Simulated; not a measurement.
# Ti: geometry relaxation (part 1 of 2)

- system: Ti (slab, 4 atoms in the cell)
- method: DFT PBEsol, scalar-relativistic, plane waves, PAW, no spin polarisation

The structure derives from an entry of the Crystallography Open Database. The input holds or restrains some coordinates. Forces given for the steps count only the free coordinates. Figures and captions count atoms from 1; the log counts them from 0 in places.

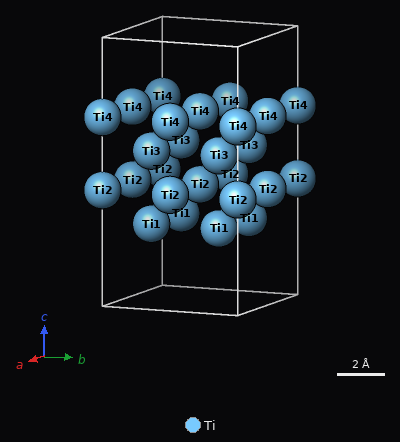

Figure 1. The input geometry (spheres-only view of the 2 × 2 repeat of the cell, with the vacuum cut short, seen slightly off an axis; atoms are numbered from 1 in the order of the input). An atom can appear more than once, as a periodic image.

Input:
```yaml
crystal:
  lattice:
    - [3.210232109, 0.0, 0.0]
    - [0.0, 3.210232109, 0.0]
    - [0.0, 0.0, 18.8153481634]
  atoms:
    - { symbol: Ti, position: [0.5, 0.5, 0.3720366979] }
    - { symbol: Ti, position: [0.0, 0.0, 0.457345566] }
    - { symbol: Ti, position: [0.5, 0.5, 0.542654434] }
    - { symbol: Ti, position: [0.0, 0.0, 0.6279633021] }
basis:
  ecutwfc: 420
kpoints:
  mp_grid: { grid: [9, 9, 1] }
hamiltonian:
  xc: pbesol
scf:
  occupations: { method: gaussian, width: 0.1 }
output:
  forces: true
  eigenvalues: true
relax:
  adjacent_minimum: "off"
  f_tol: 0.03
  max_steps: 50
  constraints: [{ sites: [0, 1] }]
efield:
  axis: 3
  dipole_correction: true
  ramp_width: 0.04
```

Run as:
```bash
dft run input.yaml --threads 1 --pin off --max-ram 3072MiB --backend cpu --events-out ev --progress --plain --runs-dir out
```

The program's output:
```
Engine: dft, x86_64-unknown-linux-gnu
Pseudopotentials: kind: paw
Pseudopotential: Ti, paw, valence charge 12, recommended cutoff 420 eV (normal), Ti.paw
Functional definition: PBEsol
  exchange = pbesol_x
  correlation = pbesol_c
Crystal: 4 atoms, lattice volume = 193.903 Å³
Basis set: ecut = 420 eV, 3807 PW (Γ), exchange–correlation on 48×48×256 points (8 copies of the dense FFT grid, shifted against one another)
Bands: 29, of which v1, the nominal top of the filled ones, is band 24 counted from 1 (23 counted from 0)
Symmetry: 8 space group operations
k-points: 15 of 81
Non-local potential: Ti, projectors of the file, l = 0: 3, l = 1: 2, l = 2: 3, l = 3: 1
PAW form: soft (Blöchl's): semilocal exchange-correlation on the pseudo side does not see the compensation charge
PAW frozen core: Ti, regenerated for the run's functional, and the local potential with it (the file was generated under x = pbe(κ = 0.804, μ = 0.2195149727645171), c = pbe(β = 0.06672455060314922))
PAW one-centre angular grid: Ti, 590 points (default); XC on 64 Gauss nodes
Initial density: superposition of atomic densities (neutral atoms: chi_scale 0, normalization atom), corrected by the library's trained network
Initial wavefunctions: pseudopotential atomic-orbital guess
Functional: x = pbesol(κ = 0.804, μ = 0.12345679012345678), c = pbesol(β = 0.046)
SCF iter   1: F=—  HF=-9892.978847 eV  |F-HF|=—  |Δ(HF+E_count)|=         —  Δρ=1.35e-2  dr2=2.05e0  ethr=1.77e-3  p=0.000 e·Å  D=3.28e-14 V/Å  ΔV_dip=-0.00 eV  dr2_dipole=3.04e-8  V_vac-E_F(+/−)=3.61/3.61 eV  ⟨swp⟩=7.2  Hψ=2012  notcnv=0
efield: sawtooth ramp at fractional position 0.9800 (placed from the atoms, in the widest stretch of the axis that holds none; the zero of the levels goes with the place), width 0.0400; the density the first Hamiltonian is built on has a dipole p = 0.000 e·Å; the dipole correction subtracts the counter field D = 3.28e-14 V/Å, which shifts the + side's vacuum level by -0.00 eV against the − side's; the planar-averaged density in the ramp window peaks in size at 1.0e-4 e/Å³
preconditioner: auto → LDOS  [metal: Δε(μ)=0.032 eV  Ē_g=2.096 eV  σ=0.100 eV  W_gap=0.18  n_scr=32 (ndim 8)  ℏωp=10.7 eV  f_vac=0.541  D(μ)=7.70/eV (n_scr^D=60)  β→1.0]
SCF iter   2: F=—  HF=-9892.905657 eV  |F-HF|=—  |Δ(HF+E_count)|=   7.32e-2  Δρ=4.10e-3  dr2=1.26e-1  ethr=1.77e-3  p=0.000 e·Å  D=1.12e-5 V/Å  ΔV_dip=-0.00 eV  dr2_dipole=8.39e-8  V_vac-E_F(+/−)=3.34/3.34 eV  ⟨swp⟩=2.5  Hψ=638  notcnv=0  defer=2
SCF iter   3: F=—  HF=-9892.902410 eV  |F-HF|=—  |Δ(HF+E_count)|=   3.25e-3  Δρ=1.36e-3  dr2=1.51e-2  ethr=2.63e-4  p=-0.000 e·Å  D=-5.77e-8 V/Å  ΔV_dip=0.00 eV  dr2_dipole=6.79e-8  V_vac-E_F(+/−)=3.39/3.39 eV  ⟨swp⟩=2.0  Hψ=607  notcnv=0  defer=2
SCF iter   4: F=—  HF=-9892.901973 eV  |F-HF|=—  |Δ(HF+E_count)|=   4.37e-4  Δρ=2.75e-4  dr2=2.65e-4  ethr=3.15e-5  p=-0.000 e·Å  D=-2.82e-7 V/Å  ΔV_dip=0.00 eV  dr2_dipole=2.43e-8  V_vac-E_F(+/−)=3.36/3.36 eV  ⟨swp⟩=1.9  Hψ=494  notcnv=0  defer=2
iter 5 did not close the SCF: its close was put off for the readings that it lacked (scf_convergence_deferred on its scf_iter line)
SCF iter   5: F=-9892.902012 eV  HF=-9892.902009 eV  |F-HF|=3.12e-6  |Δ(HF+E_count)|=   3.56e-5  Δρ=6.10e-5  dr2=8.69e-6  ethr=5.52e-7  p=0.000 e·Å  D=1.51e-6 V/Å  ΔV_dip=-0.00 eV  dr2_dipole=1.76e-9  V_vac-E_F(+/−)=3.35/3.35 eV  ⟨swp⟩=2.2  Hψ=569  notcnv=0  defer=2
SCF iter   6: F=-9892.902014 eV  HF=-9892.902015 eV  |F-HF|=7.69e-7  |Δ(HF+E_count)|=   5.72e-6  Δρ=2.92e-5  dr2=2.90e-6  ethr=1.81e-8  p=0.000 e·Å  D=9.59e-7 V/Å  ΔV_dip=-0.00 eV  dr2_dipole=4.14e-10  V_vac-E_F(+/−)=3.35/3.35 eV  ⟨swp⟩=5.7  Hψ=1879  notcnv=0
SCF 1 converged in 6 iterations: F = -9892.902014 eV  dr2 = 2.90e-6
  greatest PAW one-centre occupation: 0.999 electrons in one spin orbital (limit 2), on the Ti atom at site 1 (counted from 0), in its partial waves of l = 0
relax step   1: F+E_penalty+E_count = -9892.90201389 eV  Δ(F+E_penalty+E_count) = +0.000e0 eV  max|allowed force component| = 5.915e-1 eV/Å  Δτ_max = 0.0000 Å  (6 SCF iters, dr2 threshold 2.25e-5 eV, accepted)
Initial density: handed on by an earlier stage of this run
Initial wavefunctions: those handed on with the density
SCF iter   1: F=—  HF=-9893.066763 eV  |F-HF|=—  |Δ(HF+E_count)|=         —  Δρ=1.74e-2  dr2=2.69e0  ethr=3.10e-3  p=0.000 e·Å  D=1.27e-6 V/Å  ΔV_dip=-0.00 eV  dr2_dipole=1.53e-2  V_vac-E_F(+/−)=3.47/3.47 eV  ⟨swp⟩=5.6  Hψ=1244  notcnv=0
efield: sawtooth ramp at fractional position 0.9800 (handed on by an earlier solve), width 0.0400; the density the first Hamiltonian is built on has a dipole p = 0.000 e·Å; the dipole correction subtracts the counter field D = 1.27e-6 V/Å, which shifts the + side's vacuum level by -0.00 eV against the − side's; the planar-averaged density in the ramp window peaks in size at 6.0e-6 e/Å³
preconditioner: auto → LDOS  [metal: Δε(μ)=0.026 eV  Ē_g=2.124 eV  σ=0.100 eV  W_gap=0.15  n_scr=32 (ndim 8)  ℏωp=10.7 eV  f_vac=0.555  D(μ)=7.32/eV (n_scr^D=58)  β→1.0]
SCF iter   2: F=—  HF=-9892.953125 eV  |F-HF|=—  |Δ(HF+E_count)|=   1.14e-1  Δρ=7.45e-3  dr2=3.78e-1  ethr=3.10e-3  p=0.012 e·Å  D=1.10e-2 V/Å  ΔV_dip=-0.21 eV  dr2_dipole=1.86e-2  V_vac-E_F(+/−)=3.03/3.24 eV  ⟨swp⟩=2.1  Hψ=667  notcnv=0  defer=3
SCF iter   3: F=—  HF=-9892.933853 eV  |F-HF|=—  |Δ(HF+E_count)|=   1.93e-2  Δρ=2.43e-3  dr2=4.92e-2  ethr=7.88e-4  p=0.003 e·Å  D=2.75e-3 V/Å  ΔV_dip=-0.05 eV  dr2_dipole=7.72e-3  V_vac-E_F(+/−)=3.28/3.33 eV  ⟨swp⟩=2.1  Hψ=626  notcnv=0  defer=3
SCF iter   4: F=—  HF=-9892.932763 eV  |F-HF|=—  |Δ(HF+E_count)|=   1.09e-3  Δρ=8.59e-4  dr2=3.15e-3  ethr=1.03e-4  p=0.000 e·Å  D=4.53e-4 V/Å  ΔV_dip=-0.01 eV  dr2_dipole=5.97e-4  V_vac-E_F(+/−)=3.31/3.32 eV  ⟨swp⟩=2.0  Hψ=527  notcnv=0  defer=3
SCF iter   5: F=—  HF=-9892.932424 eV  |F-HF|=—  |Δ(HF+E_count)|=   3.39e-4  Δρ=2.70e-4  dr2=2.64e-4  ethr=6.56e-6  p=-0.001 e·Å  D=-7.86e-4 V/Å  ΔV_dip=0.01 eV  dr2_dipole=4.72e-6  V_vac-E_F(+/−)=3.34/3.32 eV  ⟨swp⟩=2.0  Hψ=650  notcnv=0  defer=3
SCF iter   6: F=—  HF=-9892.932428 eV  |F-HF|=—  |Δ(HF+E_count)|=   4.05e-6  Δρ=1.23e-4  dr2=6.20e-5  ethr=5.50e-7  p=-0.001 e·Å  D=-1.13e-3 V/Å  ΔV_dip=0.02 eV  dr2_dipole=5.02e-6  V_vac-E_F(+/−)=3.35/3.33 eV  ⟨swp⟩=2.0  Hψ=557  notcnv=0  defer=3
SCF iter   7: F=-9892.932432 eV  HF=-9892.932437 eV  |F-HF|=5.54e-6  |Δ(HF+E_count)|=   8.97e-6  Δρ=4.58e-5  dr2=6.80e-6  ethr=4.56e-8  p=-0.002 e·Å  D=-1.63e-3 V/Å  ΔV_dip=0.03 eV  dr2_dipole=2.69e-7  V_vac-E_F(+/−)=3.36/3.33 eV  ⟨swp⟩=10.3  Hψ=2011  notcnv=0
SCF 2 converged in 7 iterations: F = -9892.932432 eV  dr2 = 6.80e-6
relax step   2: F+E_penalty+E_count = -9892.93243169 eV  Δ(F+E_penalty+E_count) = -3.042e-2 eV  max|allowed force component| = 4.549e-1 eV/Å  Δτ_max = 0.1947 Å  (7 SCF iters, dr2 threshold 2.19e-5 eV, accepted)
SCF iter   1: F=—  HF=-9892.956867 eV  |F-HF|=—  |Δ(HF+E_count)|=         —  Δρ=5.43e-3  dr2=4.78e-1  ethr=2.07e-3  p=-0.002 e·Å  D=-1.62e-3 V/Å  ΔV_dip=0.03 eV  dr2_dipole=1.37e-1  V_vac-E_F(+/−)=3.35/3.32 eV  ⟨swp⟩=3.0  Hψ=825  notcnv=0  defer=1
efield: sawtooth ramp at fractional position 0.9800 (handed on by an earlier solve), width 0.0400; the density the first Hamiltonian is built on has a dipole p = -0.002 e·Å; the dipole correction subtracts the counter field D = -1.62e-3 V/Å, which shifts the + side's vacuum level by +0.03 eV against the − side's; the planar-averaged density in the ramp window peaks in size at 7.1e-6 e/Å³
preconditioner: auto → LDOS  [metal: Δε(μ)=0.020 eV  Ē_g=2.064 eV  σ=0.100 eV  W_gap=0.11  n_scr=32 (ndim 8)  ℏωp=10.7 eV  f_vac=0.550  D(μ)=8.29/eV (n_scr^D=64)  β→1.0]
SCF iter   2: F=—  HF=-9892.945240 eV  |F-HF|=—  |Δ(HF+E_count)|=   1.16e-2  Δρ=1.46e-3  dr2=1.50e-2  ethr=9.95e-4  p=0.001 e·Å  D=1.03e-3 V/Å  ΔV_dip=-0.02 eV  dr2_dipole=3.46e-3  V_vac-E_F(+/−)=3.33/3.34 eV  ⟨swp⟩=1.5  Hψ=562  notcnv=0  defer=2
SCF iter   3: F=—  HF=-9892.945552 eV  |F-HF|=—  |Δ(HF+E_count)|=   3.13e-4  Δρ=8.90e-4  dr2=4.87e-3  ethr=3.13e-5  p=0.000 e·Å  D=4.08e-4 V/Å  ΔV_dip=-0.01 eV  dr2_dipole=5.82e-5  V_vac-E_F(+/−)=3.34/3.35 eV  ⟨swp⟩=2.2  Hψ=602  notcnv=0  defer=2
SCF iter   4: F=—  HF=-9892.945021 eV  |F-HF|=—  |Δ(HF+E_count)|=   5.31e-4  Δρ=2.80e-4  dr2=5.04e-4  ethr=1.01e-5  p=-0.000 e·Å  D=-1.88e-4 V/Å  ΔV_dip=0.00 eV  dr2_dipole=1.05e-4  V_vac-E_F(+/−)=3.35/3.34 eV  ⟨swp⟩=2.4  Hψ=669  notcnv=0  defer=2
SCF iter   5: F=—  HF=-9892.945027 eV  |F-HF|=—  |Δ(HF+E_count)|=   5.81e-6  Δρ=7.81e-5  dr2=1.94e-5  ethr=1.05e-6  p=-0.001 e·Å  D=-4.95e-4 V/Å  ΔV_dip=0.01 eV  dr2_dipole=4.13e-6  V_vac-E_F(+/−)=3.35/3.34 eV  ⟨swp⟩=2.1  Hψ=562  notcnv=0  defer=2
SCF iter   6: F=-9892.945029 eV  HF=-9892.945030 eV  |F-HF|=1.43e-6  |Δ(HF+E_count)|=   3.06e-6  Δρ=2.97e-5  dr2=2.66e-6  ethr=2.69e-8  p=-0.001 e·Å  D=-7.11e-4 V/Å  ΔV_dip=0.01 eV  dr2_dipole=1.53e-7  V_vac-E_F(+/−)=3.35/3.34 eV  ⟨swp⟩=9.2  Hψ=1942  notcnv=0
SCF 3 converged in 6 iterations: F = -9892.945029 eV  dr2 = 2.66e-6
relax step   3: F+E_penalty+E_count = -9892.94502875 eV  Δ(F+E_penalty+E_count) = -1.260e-2 eV  max|allowed force component| = 1.344e-1 eV/Å  Δτ_max = 0.0355 Å  (6 SCF iters, dr2 threshold 1.29e-5 eV, accepted)
iter 1 solved again at ethr=5.11e-4 eV; its pass at ethr=3.10e-3 eV (dr2=2.45e-1 eV) is discarded
SCF iter   1: F=—  HF=-9892.954983 eV  |F-HF|=—  |Δ(HF+E_count)|=         —  Δρ=4.25e-3  dr2=2.43e-1  ethr=5.11e-4  p=-0.001 e·Å  D=-7.11e-4 V/Å  ΔV_dip=0.01 eV  dr2_dipole=4.06e-2  V_vac-E_F(+/−)=3.36/3.35 eV  ⟨swp⟩=1.0  Hψ=1315  notcnv=0  defer=2
efield: sawtooth ramp at fractional position 0.9800 (handed on by an earlier solve), width 0.0400; the density the first Hamiltonian is built on has a dipole p = -0.001 e·Å; the dipole correction subtracts the counter field D = -7.11e-4 V/Å, which shifts the + side's vacuum level by +0.01 eV against the − side's; the planar-averaged density in the ramp window peaks in size at 7.1e-6 e/Å³
preconditioner: auto → LDOS  [metal: Δε(μ)=0.015 eV  Ē_g=2.077 eV  σ=0.100 eV  W_gap=0.08  n_scr=32 (ndim 8)  ℏωp=10.7 eV  f_vac=0.553  D(μ)=8.17/eV (n_scr^D=60)  β→1.0]
SCF iter   2: F=—  HF=-9892.946760 eV  |F-HF|=—  |Δ(HF+E_count)|=   8.22e-3  Δρ=1.22e-3  dr2=1.00e-2  ethr=5.07e-4  p=0.002 e·Å  D=1.70e-3 V/Å  ΔV_dip=-0.03 eV  dr2_dipole=1.46e-3  V_vac-E_F(+/−)=3.31/3.34 eV  ⟨swp⟩=1.3  Hψ=439  notcnv=0  defer=2
SCF iter   3: F=—  HF=-9892.946912 eV  |F-HF|=—  |Δ(HF+E_count)|=   1.52e-4  Δρ=6.75e-4  dr2=3.79e-3  ethr=2.08e-5  p=0.000 e·Å  D=3.35e-4 V/Å  ΔV_dip=-0.01 eV  dr2_dipole=4.83e-8  V_vac-E_F(+/−)=3.34/3.35 eV  ⟨swp⟩=2.1  Hψ=630  notcnv=0  defer=2
SCF iter   4: F=—  HF=-9892.946632 eV  |F-HF|=—  |Δ(HF+E_count)|=   2.79e-4  Δρ=1.85e-4  dr2=1.11e-4  ethr=7.89e-6  p=0.000 e·Å  D=4.67e-5 V/Å  ΔV_dip=-0.00 eV  dr2_dipole=1.96e-6  V_vac-E_F(+/−)=3.34/3.34 eV  ⟨swp⟩=2.0  Hψ=616  notcnv=0  defer=2
SCF iter   5: F=—  HF=-9892.946564 eV  |F-HF|=—  |Δ(HF+E_count)|=   6.81e-5  Δρ=4.95e-5  dr2=8.22e-6  ethr=2.31e-7  p=-0.000 e·Å  D=-3.19e-4 V/Å  ΔV_dip=0.01 eV  dr2_dipole=4.50e-8  V_vac-E_F(+/−)=3.35/3.34 eV  ⟨swp⟩=2.5  Hψ=663  notcnv=0  defer=2
iter 6 did not close the SCF: its close was put off until two iterations running show no level that it waits for move by more than its bar (scf_convergence_deferred on its scf_iter line)
SCF iter   6: F=-9892.946566 eV  HF=-9892.946567 eV  |F-HF|=1.12e-6  |Δ(HF+E_count)|=   2.50e-6  Δρ=1.76e-5  dr2=1.36e-6  ethr=3.29e-9  p=-0.001 e·Å  D=-6.01e-4 V/Å  ΔV_dip=0.01 eV  dr2_dipole=6.69e-7  V_vac-E_F(+/−)=3.36/3.34 eV  ⟨swp⟩=9.7  Hψ=2113  notcnv=0
iter 7 did not close the SCF: its close was put off until two iterations running show no level that it waits for move by more than its bar (scf_convergence_deferred on its scf_iter line)
SCF iter   7: F=-9892.946567 eV  HF=-9892.946567 eV  |F-HF|=2.26e-8  |Δ(HF+E_count)|=   2.46e-7  Δρ=5.68e-6  dr2=1.58e-7  ethr=2.84e-9  p=-0.001 e·Å  D=-7.47e-4 V/Å  ΔV_dip=0.01 eV  dr2_dipole=3.42e-10  V_vac-E_F(+/−)=3.36/3.34 eV  ⟨swp⟩=3.1  Hψ=1464  notcnv=0
SCF iter   8: F=-9892.946567 eV  HF=-9892.946567 eV  |F-HF|=5.51e-9  |Δ(HF+E_count)|=   8.15e-8  Δρ=1.88e-6  dr2=6.87e-9  ethr=3.28e-10  p=-0.001 e·Å  D=-7.89e-4 V/Å  ΔV_dip=0.01 eV  dr2_dipole=1.41e-10  V_vac-E_F(+/−)=3.36/3.34 eV  ⟨swp⟩=1.8  Hψ=1229  notcnv=0
SCF 4 converged in 8 iterations: F = -9892.946567 eV  dr2 = 6.87e-9
relax step   4: F+E_penalty+E_count = -9892.94656701 eV  Δ(F+E_penalty+E_count) = -1.538e-3 eV  max|allowed force component| = 6.296e-2 eV/Å  Δτ_max = 0.0258 Å  (8 SCF iters, dr2 threshold 1.58e-6 eV, accepted)
```

A run of the PBEsol relaxation behind this (4 atoms in its input) took 11 s of wall time on one thread of AMD EPYC 9R45 (Zen 5), with a peak memory of 0.47 GiB. The host was shared, and the program was a development build.
